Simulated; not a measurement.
MnO2: geometry relaxation (part 1 of 2)

MnO2 (P4₂/mnm, 6 atoms in the cell), computed with DFT PBE+U, scalar-relativistic, plane waves, PAW, Ueff = 3.9 eV on Mn d, spin-polarised.

The structure derives from an entry of the Crystallography Open Database. Figures and captions count atoms from 1; the log counts them from 0 in places.

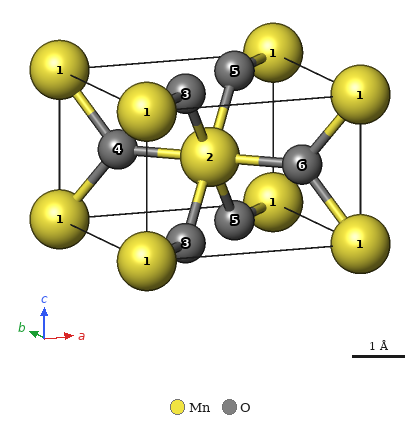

Fig. 1: The input geometry (ball-and-stick view of the cell of the calculation, seen slightly off an axis; atoms are numbered from 1 in the order of the input).

Input
```yaml
crystal:
  lattice:
    - [4.4551877328, 0.0, 0.0]
    - [0.0, 4.4551877328, 0.0]
    - [0.0, 0.0, 2.9425186906]
  atoms:
    - { symbol: Mn, position: [0.0, 0.0, 0.0], spin: 3.04 }
    - { symbol: Mn, position: [0.5, 0.5, 0.5], spin: 3.04 }
    - { symbol: O, position: [0.3060671839, 0.3060671839, 0.0] }
    - { symbol: O, position: [0.1939328161, 0.8060671839, 0.5] }
    - { symbol: O, position: [0.6939328161, 0.6939328161, 0.0] }
    - { symbol: O, position: [0.8060671839, 0.1939328161, 0.5] }
basis:
  ecutwfc: 420
  ecutrho_ratio: 4
kpoints:
  mp_grid: { grid: [6, 6, 8] }
hamiltonian:
  xc: pbe
  hubbard:
    sites:
      - { species: Mn, l: d, u_eff: 3.9, starting_ns: start.occupation_matrices }
    ns_hold: { iters: 6 }
scf:
  occupations: { method: gaussian, width: 0.05 }
  lower_state_search: "off"
output:
  forces: true
  stress: true
  eigenvalues: true
  populations: true
magnetization:
  spin_polarized: true
relax:
  f_tol: 0.01
  max_steps: 40
  cell: { stress_tol: 0.1, fix: [volume] }
```

Run as:
```bash
dft run input.yaml --threads 8 --pin off --max-ram 22528MiB --backend cpu --events-out ev --progress --plain --runs-dir out
```

Output
```
Mn: projections on atomic orbitals take those of the free atom [Ne] 3s2 3p6 3d5 4s2, of charge +0.00 (hamiltonian.pseudopotentials.projection_atoms); the dataset's partial waves leave at most 9.0e-7 of an orbital's norm unspanned inside its sphere
O: projections on atomic orbitals take those of the free atom [He] 2s2 2p4, of charge +0.00 (hamiltonian.pseudopotentials.projection_atoms); the dataset's partial waves leave at most 1.9e-8 of an orbital's norm unspanned inside its sphere
hamiltonian.hubbard.sites[].starting_ns: atoms 0, 1 take their starting occupation matrices from start.occupation_matrices, whose run converged (SHA-256 )
Engine: dft, x86_64-unknown-linux-gnu
Pseudopotentials: kind: paw
Pseudopotential: Mn, paw, valence charge 15, recommended cutoff 420 eV (normal), Mn.paw
Pseudopotential: O, paw, valence charge 6, recommended cutoff 420 eV (normal), O.paw
Functional definition: PBE
  parameter kappa = 0.804
  parameter beta = 0.06672455060314922
  exchange = pbe_x(kappa = kappa, mu = beta*pi^2/3)
  correlation = pbe_c(beta = beta)
Crystal: 6 atoms, lattice volume = 58.405 Å³
Basis set: ecut = 420 eV, 1161 PW (Γ), exchange–correlation on 60×60×40 points (8 copies of the dense FFT grid, shifted against one another)
Bands: 37, of which v1, the nominal top of the filled ones, is band 27 counted from 1 (26 counted from 0)
Symmetry: 16 space group operations
Space group: P42/mnm (ITA 136), of the structure as read, at distance tolerance 3.9e-5 Å
Magnetic group: BNS 136.495 (UNI 1155), of the structure as read, at distance tolerance 3.9e-5 Å
k-points: 50 of 288
Non-local potential: Mn, projectors of the file, l = 0: 3, l = 1: 2, l = 2: 3, l = 3: 1
Non-local potential: O, projectors of the file, l = 0: 2, l = 1: 2, l = 2: 1
PAW form: soft (Blöchl's): semilocal exchange-correlation on the pseudo side does not see the compensation charge
PAW one-centre angular grid: Mn, 590 points (default); XC on 64 Gauss nodes
PAW one-centre angular grid: O, 110 points (default); XC on 64 Gauss nodes
Initial density: superposition of atomic densities (chi_scale 0.1, normalization cell, long waves kept (reshape's long-wave potential 0.00 eV rms))
Starting moments: Σ|m| = 6.08 μB on 2 of 6 sites
Initial wavefunctions: pseudopotential atomic-orbital guess
Functional: x = pbe(κ = 0.804, μ = 0.2195149727645171), c = pbe(β = 0.06672455060314922)
SCF iter   1: F=—  HF=-10062.954734 eV  |F-HF|=—  |Δ(HF+E_count)|=         —  Δρ=1.26e-1 (↑1.26e-1 ↓7.11e-2)  dr2=2.02e1  dr2_m=7.50e-1  M=6.201 μB ∫|m|=6.729 μB  β_m=1.00  ethr=3.10e-3  ⟨swp⟩=5.8  Hψ=12746  notcnv=0
preconditioner: auto → Kerker (q_TF=auto, 2.693 Å⁻¹)  [metal: Δε(μ)=0.014 eV  Ē_g=11.549 eV  σ=0.050 eV  W_gap=0.16  n_scr=18 (ndim 8)  ℏωp=30.0 eV  f_vac=0.000  D(μ)=4.89/eV (n_scr^D=62)]
spin=Collinear: Kerker preconditioning applied to the charge; magnetization (m = ρ↑ − ρ↓) channel mixes plain (no charge-response kernel on spin).
SCF iter   2: F=—  HF=-10061.750593 eV  |F-HF|=—  |Δ(HF+E_count)|=    1.20e0  Δρ=4.93e-2 (↑4.93e-2 ↓4.93e-2)  dr2=3.25e0  dr2_m=1.48e-1  M=6.001 μB ∫|m|=6.823 μB  β_m=1.00  ethr=3.10e-3  ⟨swp⟩=3.0  Hψ=8638  notcnv=0  defer=260
preconditioner: auto → Resta (q_TF=auto, 2.693 Å⁻¹)  ε∞=6.9  [insulator: Δε(μ)=0.166 eV  Ē_g=12.382 eV  σ=0.050 eV  W_gap=0.77  n_scr=18 (ndim 8)  ℏωp=30.0 eV  f_vac=0.000  D(μ)=0.17/eV (n_scr^D=0)  ε∞_Penn≈6.9]
spin=Collinear: Resta preconditioning applied to the charge; magnetization (m = ρ↑ − ρ↓) channel mixes plain (no charge-response kernel on spin).
SCF iter   3: F=—  HF=-10061.723819 eV  |F-HF|=—  |Δ(HF+E_count)|=   2.68e-2  Δρ=2.44e-2 (↑2.18e-2 ↓2.44e-2)  dr2=5.99e-1  dr2_m=1.92e-2  M=6.050 μB ∫|m|=6.993 μB  β_m=1.00  ethr=3.10e-3  ⟨swp⟩=3.2  Hψ=6710  notcnv=0  defer=292
SCF iter   4: F=—  HF=-10062.084063 eV  |F-HF|=—  |Δ(HF+E_count)|=   3.60e-1  Δρ=2.03e-2 (↑2.03e-2 ↓1.40e-2)  dr2=5.34e-1  dr2_m=1.47e-2  M=6.126 μB ∫|m|=7.103 μB  β_m=1.00  ethr=1.11e-3  ⟨swp⟩=3.0  Hψ=6671  notcnv=0  defer=292
SCF iter   5: F=—  HF=-10062.145124 eV  |F-HF|=—  |Δ(HF+E_count)|=   6.11e-2  Δρ=1.19e-2 (↑1.19e-2 ↓6.40e-3)  dr2=1.46e-1  dr2_m=6.87e-3  M=6.044 μB ∫|m|=7.009 μB  β_m=0.30  ethr=9.89e-4  ⟨swp⟩=2.2  Hψ=5277  notcnv=0  defer=278
SCF iter   6: F=—  HF=-10062.194384 eV  |F-HF|=—  |Δ(HF+E_count)|=   4.93e-2  Δρ=1.75e-3 (↑1.23e-3 ↓1.75e-3)  dr2=1.29e-3  dr2_m=4.29e-4  M=6.068 μB ∫|m|=7.043 μB  β_m=1.00  ethr=2.69e-4  ⟨swp⟩=2.1  Hψ=4860  notcnv=0  defer=278
SCF iter   7: F=—  HF=-10062.223527 eV  |F-HF|=—  |Δ(HF+E_count)|=   2.91e-2  Δρ=1.37e-3 (↑1.37e-3 ↓1.07e-3)  dr2=1.29e-3  dr2_m=3.30e-5  M=6.071 μB ∫|m|=7.047 μB  β_m=1.00  ethr=2.38e-6  ⟨swp⟩=2.0  Hψ=6028  notcnv=0  defer=278
Mixer restart at iter 7: flushing history
SCF iter   8: F=—  HF=-10062.239475 eV  |F-HF|=—  |Δ(HF+E_count)|=         —  Δρ=2.71e-4 (↑2.53e-4 ↓2.71e-4)  dr2=1.33e-4  dr2_m=6.34e-6  M=6.069 μB ∫|m|=7.045 μB  β_m=0.30  ethr=2.38e-6  ⟨swp⟩=2.0  Hψ=6787  notcnv=0  defer=278
Mixer restart at iter 8: flushing history
spin-set hold released at iteration 8 (settled: charge residual and site-moment steps within their bounds): the magnetisation degrees of freedom join the quasi-Newton model from the next iteration; the mixer history was flushed
SCF iter   9: F=—  HF=-10062.246753 eV  |F-HF|=—  |Δ(HF+E_count)|=   7.28e-3  Δρ=1.94e-4 (↑1.73e-4 ↓1.94e-4)  dr2=3.56e-5  dr2_m=5.76e-6  M=6.068 μB ∫|m|=7.045 μB  β_m=0.65  ethr=2.45e-7  ⟨swp⟩=2.1  Hψ=6024  notcnv=0  defer=278
SCF iter  10: F=—  HF=-10062.254111 eV  |F-HF|=—  |Δ(HF+E_count)|=   7.36e-3  Δρ=3.39e-4 (↑3.39e-4 ↓2.23e-4)  dr2=1.29e-4  dr2_m=3.91e-6  M=6.069 μB ∫|m|=7.046 μB  β_m=0.58  ethr=6.60e-8  ⟨swp⟩=2.6  Hψ=7222  notcnv=0  defer=278
SCF iter  11: F=—  HF=-10062.254107 eV  |F-HF|=—  |Δ(HF+E_count)|=   4.41e-6  Δρ=2.77e-4 (↑2.77e-4 ↓1.89e-4)  dr2=1.04e-4  dr2_m=4.41e-6  M=6.067 μB ∫|m|=7.043 μB  β_m=0.51  ethr=6.60e-8  ⟨swp⟩=2.0  Hψ=6092  notcnv=0  defer=278
SCF iter  12: F=—  HF=-10062.254104 eV  |F-HF|=—  |Δ(HF+E_count)|=   2.66e-6  Δρ=1.71e-4 (↑1.71e-4 ↓1.02e-4)  dr2=3.52e-5  dr2_m=2.13e-6  M=6.067 μB ∫|m|=7.043 μB  β_m=0.76  ethr=6.60e-8  ⟨swp⟩=1.0  Hψ=3430  notcnv=0  defer=278
SCF iter  13: F=—  HF=-10062.254104 eV  |F-HF|=—  |Δ(HF+E_count)|=   5.77e-7  Δρ=5.89e-5 (↑5.89e-5 ↓1.58e-5)  dr2=1.78e-6  dr2_m=5.42e-7  M=6.067 μB ∫|m|=7.042 μB  β_m=0.88  ethr=6.52e-8  ⟨swp⟩=1.0  Hψ=3419  notcnv=0  defer=278
SCF iter  14: F=—  HF=-10062.254104 eV  |F-HF|=—  |Δ(HF+E_count)|=   4.66e-7  Δρ=2.14e-5 (↑2.14e-5 ↓5.01e-6)  dr2=1.69e-7  dr2_m=8.23e-8  M=6.067 μB ∫|m|=7.041 μB  β_m=0.94  ethr=3.29e-9  ⟨swp⟩=2.5  Hψ=5637  notcnv=0  defer=278
SCF iter  15: F=—  HF=-10062.254104 eV  |F-HF|=—  |Δ(HF+E_count)|=   1.12e-7  Δρ=1.41e-5 (↑1.41e-5 ↓4.19e-6)  dr2=1.59e-7  dr2_m=1.38e-8  M=6.067 μB ∫|m|=7.040 μB  β_m=0.97  ethr=1.85e-10  ⟨swp⟩=9.1  Hψ=13701  notcnv=0
iter 16 did not close the SCF: its close was put off until two iterations running show no level that it waits for move by more than its bar (scf_convergence_deferred on its scf_iter line)
SCF iter  16: F=-10062.254104 eV  HF=-10062.254104 eV  |F-HF|=4.23e-9  |Δ(HF+E_count)|=   7.05e-9  Δρ=2.10e-6 (↑2.10e-6 ↓2.03e-6)  dr2=6.03e-9  dr2_m=6.79e-10  M=6.067 μB ∫|m|=7.040 μB  β_m=0.98  ethr=1.85e-10  ⟨swp⟩=2.0  Hψ=11441  notcnv=0
SCF iter  17: F=-10062.254104 eV  HF=-10062.254104 eV  |F-HF|=9.51e-10  |Δ(HF+E_count)|=  1.00e-10  Δρ=8.49e-7 (↑7.62e-7 ↓8.49e-7)  dr2=1.08e-9  dr2_m=6.08e-11  M=6.067 μB ∫|m|=7.040 μB  ethr=1.12e-11  ⟨swp⟩=1.5  Hψ=7962  notcnv=0
SCF 1 converged in 17 iterations: F = -10062.254104 eV  dr2 = 1.08e-9
  greatest PAW one-centre occupation: 1.000 electrons in one spin orbital (limit 2), on the Mn atom at site 1 (counted from 0), in its partial waves of l = 0
relax step   1: F+E_penalty+E_count = -10062.25410422 eV  Δ(F+E_penalty+E_count) = +0.000e0 eV  max|allowed force component| = 3.450e-3 eV/Å  Δτ_max = 0.0000 Å  P = -0.001 GPa  Ω = 58.405 Å³  fix = [volume]  reactions: volume -0.001 GPa  (17 SCF iters, dr2 threshold 1.00e-7 eV, accepted)
Initial density: handed on by an earlier stage of this run
Starting moments: Σ|m| = 6.08 μB on 2 of 6 sites; this step starts from the density that it was given
Initial wavefunctions: pseudopotential atomic-orbital guess (no wavefunctions were taken with the density)
iter 1 solved again at ethr=1.08e-7 eV; its pass at ethr=3.10e-3 eV (dr2=5.82e-5 eV) is discarded
SCF iter   1: F=—  HF=-10062.254104 eV  |F-HF|=—  |Δ(HF+E_count)|=         —  Δρ=1.42e-6 (↑1.08e-6 ↓1.42e-6)  dr2=2.99e-9  dr2_m=1.06e-10  M=6.067 μB ∫|m|=7.040 μB  β_m=0.30  ethr=1.08e-7  ⟨swp⟩=3.1  Hψ=23108  notcnv=0
eigensolver tolerance schedule: the retry pair's looser diagonalisation over-reported the residual by 19448.08 of it (diagonalisation noise at 2.09 of the residual, at the tolerance the schedule requests for it); recorded, not acted on — ethr = c·dr2/N_el stays at c = 1.0e-1
preconditioner: auto → Kerker (q_TF=auto, 2.693 Å⁻¹)  [metal: Δε(μ)=0.007 eV  Ē_g=12.262 eV  σ=0.050 eV  W_gap=0.07  n_scr=18 (ndim 8)  ℏωp=30.0 eV  f_vac=0.027  D(μ)=1.06/eV (n_scr^D=4)]
spin=Collinear: Kerker preconditioning applied to the charge; magnetization (m = ρ↑ − ρ↓) channel mixes plain (no charge-response kernel on spin).
SCF iter   2: F=—  HF=-10062.254104 eV  |F-HF|=—  |Δ(HF+E_count)|=   4.81e-8  Δρ=1.00e-6 (↑1.00e-6 ↓3.85e-7)  dr2=9.35e-10  dr2_m=5.86e-11  M=6.067 μB ∫|m|=7.040 μB  β_m=0.25  ethr=5.54e-12  ⟨swp⟩=3.0  Hψ=8486  notcnv=0
SCF iter   3: F=—  HF=-10062.254104 eV  |F-HF|=—  |Δ(HF+E_count)|=  1.13e-10  Δρ=3.92e-7 (↑3.92e-7 ↓1.16e-7)  dr2=5.76e-11  dr2_m=2.87e-11  M=6.067 μB ∫|m|=7.040 μB  β_m=0.62  ethr=1.73e-12  ⟨swp⟩=1.0  Hψ=3700  notcnv=0
SCF iter   4: F=—  HF=-10062.254104 eV  |F-HF|=—  |Δ(HF+E_count)|=  2.36e-11  Δρ=3.32e-7 (↑1.27e-7 ↓3.32e-7)  dr2=9.37e-11  dr2_m=9.63e-12  M=6.067 μB ∫|m|=7.040 μB  β_m=0.62  ethr=1.00e-12  ⟨swp⟩=1.2  Hψ=3973  notcnv=0
SCF iter   5: F=—  HF=-10062.254104 eV  |F-HF|=—  |Δ(HF+E_count)|=  3.64e-12  Δρ=2.68e-7 (↑1.79e-7 ↓2.68e-7)  dr2=9.73e-11  dr2_m=2.96e-12  M=6.067 μB ∫|m|=7.040 μB  β_m=0.81  ethr=1.00e-12  ⟨swp⟩=1.0  Hψ=3700  notcnv=0
SCF iter   6: F=—  HF=-10062.254104 eV  |F-HF|=—  |Δ(HF+E_count)|=  7.28e-12  Δρ=1.36e-7 (↑8.97e-8 ↓1.36e-7)  dr2=2.47e-11  dr2_m=9.38e-13  M=6.067 μB ∫|m|=7.040 μB  β_m=0.91  ethr=1.00e-12  ⟨swp⟩=1.0  Hψ=3700  notcnv=0
SCF iter   7: F=-10062.254104 eV  HF=-10062.254104 eV  |F-HF|=7.28e-12  |Δ(HF+E_count)|=  3.64e-12  Δρ=6.75e-8 (↑4.72e-8 ↓6.75e-8)  dr2=6.64e-12  dr2_m=1.99e-13  M=6.067 μB ∫|m|=7.040 μB  ethr=1.00e-12  ⟨swp⟩=1.4  Hψ=7998  notcnv=0
SCF 2 converged in 7 iterations: F = -10062.254104 eV  dr2 = 6.64e-12
relax step   2: F+E_penalty+E_count = -10062.25410422 eV  Δ(F+E_penalty+E_count) = -8.531e-10 eV  max|allowed force component| = 3.451e-3 eV/Å  Δτ_max = 0.0000 Å  P = -0.001 GPa  Ω = 58.405 Å³  fix = [volume]  reactions: volume -0.001 GPa  stress off target by 3.43e-2 GPa on what of the cell is left free  SCF on the basis re-selected at this cell (its energy is not comparable with the rows above)  (7 SCF iters)
```

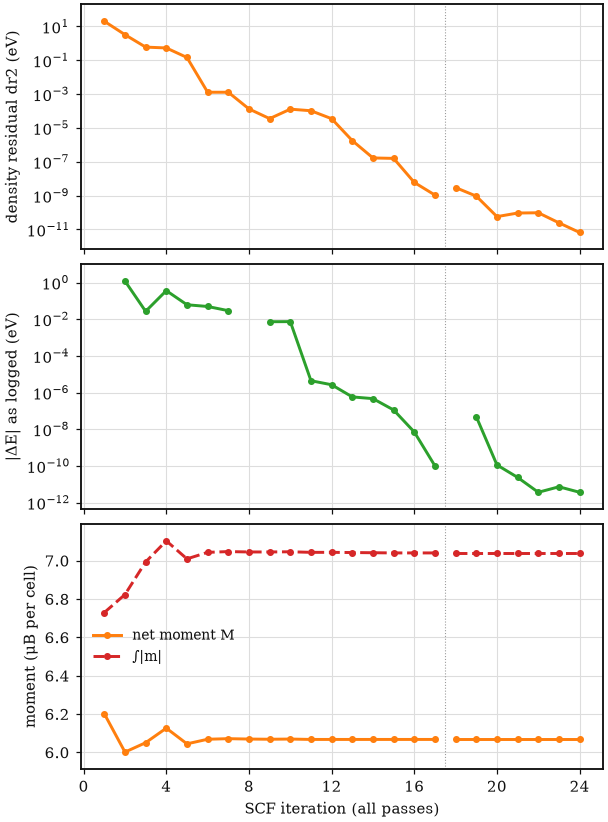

Fig. 2: Convergence of the self-consistent field: density residual dr2, size of the energy change and magnetic moment against the SCF iteration. The dotted lines part the SCF passes of the relaxation: geometry steps, rejected trials and re-solves on a re-selected basis. The passes take 17 and 7 iterations. The net moment goes from 6.2 to 6.1 μB per cell.

Timing: the PBE+U fixed-volume relaxation behind this (6 atoms in its input) took 9 s (wall time) on 8 threads of Intel Xeon Platinum 8375C (Ice Lake), with a peak memory of 0.66 GiB. The host was shared, so the time is rough. The program was a development build.
